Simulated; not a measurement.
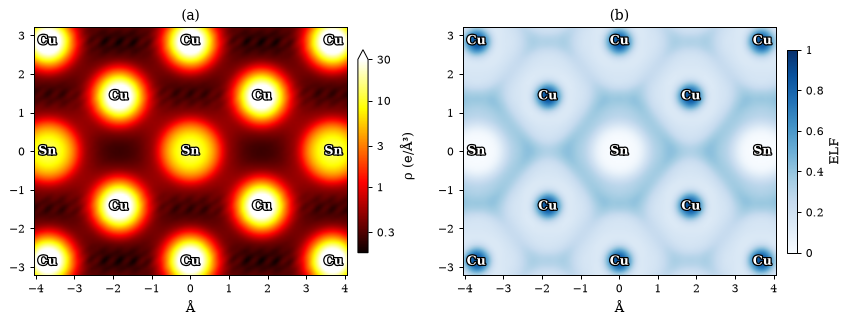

*Cu$_{3}$Sn. (a) valence pseudo-density; (b) ELF on the (010) plane of the conventional cell.*

Space group Immm; a point of a scan over the structure, not its minimum; a structure from a database of computed crystals, not necessarily the ambient phase; changed on purpose from its base cell (engineering shear strain xy -0.3000, normal strain along z -0.0733); not relaxed (largest force 1.5 eV/Å); computed pressure about 29 GPa in this cell; computed without spin polarisation; PAW files of the earlier set (soft_1).

These are results of DFT PBE, scalar-relativistic, plane waves, PAW, not measurements.

Input file:

```
crystal:
  lattice:
    - [-0.462331955, 3.0822130336, 2.8562868182]
    - [3.0822130336, -0.462331955, 2.8562868182]
    - [2.6198810786, 2.6198810786, 0.0]
  atoms:
    - { symbol: Cu, position: [0.5, 0.5, 0.5] }
    - { symbol: Cu, position: [0.75, 0.75, 0.75] }
    - { symbol: Cu, position: [0.25, 0.25, 0.25] }
    - { symbol: Sn, position: [0.0, 0.0, 0.0] }
basis:
  ecutwfc: 520.0
kpoints:
  mp_grid: { grid: [12, 12, 12] }
hamiltonian:
  xc: pbe
  pseudopotentials: { kind: paw, paw: { folder: soft_1 } }
scf:
  occupations: { method: gaussian, width: 0.15 }
output:
  forces: true
  stress: true
  eigenvalues: true
  write_density: true
  write_potential: true
  elf: true
  volumetric_format: npy
```

Launched as:

```sh
dft run input.yaml --threads 2 --pin off --max-ram 4096MiB --backend cpu --events-out ev --progress --plain --runs-dir out
```

Below, planes, directions and counts refer to the conventional cell (a = 3.71 Å, b = 5.01 Å, c = 5.71 Å, α = 90.00°, β = 90.00°, γ = 90.00°).

**What do the fields say about this system?**

- Atoms in the plane: Cu and Sn.
- Cu–Cu (2.34 Å): ρ is about 0.4 e/Å³ halfway; the ELF is about 0.25 at the midpoint (no shared electron pair shows on this line).
- Cu–Sn (2.34 Å): the density is about 0.52 e/Å³ at the midpoint; the ELF is about 0.35 at the midpoint.
- Between the atoms the lowest density in this plane is 0.17 e/Å³.
- The features right at Cu lie inside the PAW spheres, where the map follows smoothed inner orbitals and isn't to be read closely.

Timing: the PBE single point behind this (4 atoms in its input) took 17 s on 2 threads of Intel Xeon 6975P-C (Granite Rapids), with a peak memory of 0.84 GiB. The host was shared, so the time is rough. The program was a development build.
